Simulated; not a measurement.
# Monte Carlo simulation of the spins in Ni

Nickel (Ni) in the cubic space group Fm3̄m; a = 3.524 Å. Classical Heisenberg spins (512 of them), simulated by Monte Carlo with exchange couplings computed with LDA.

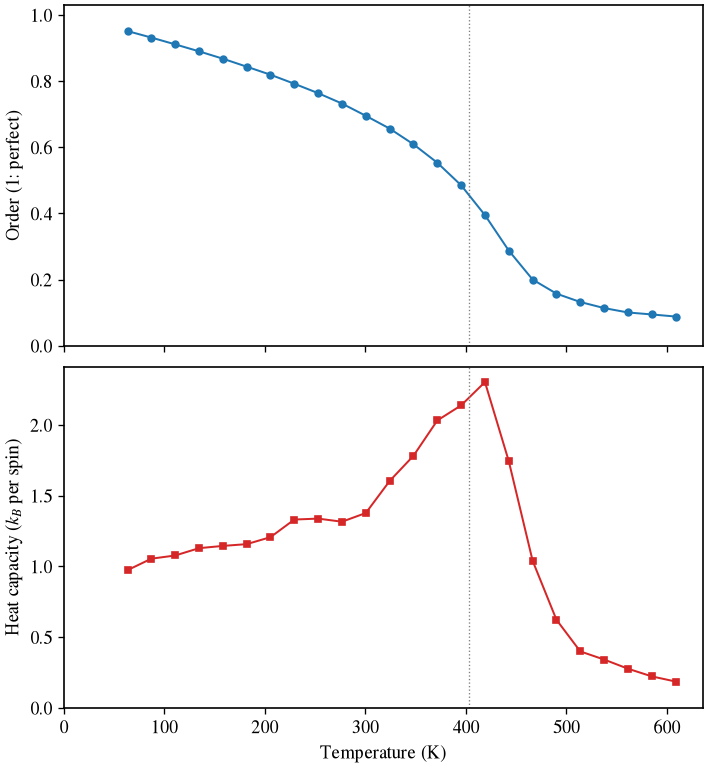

The heat capacity peaks near 403 K, where the ferromagnetic order breaks down. Mean-field theory with the same couplings puts the transition at 523 K, about 30 % higher, because it leaves out the fluctuations of neighbouring spins. The measured transition lies at 627 K. Above the peak a little order remains because the simulated piece of crystal is finite, and the scatter of the points is statistical. Towards low temperature the heat capacity tends to one k_B per spin, not to zero: the spins are classical vectors.

Measured cost: 18 min on 2 threads of Arm Neoverse V2, shared host (SCF, exchange couplings and bands, from a saved state, LDA, spin-polarised, Ni, 1 atom, k-mesh 22×22×22, cutoff 420 eV). The earlier runs whose files it reads are not counted.
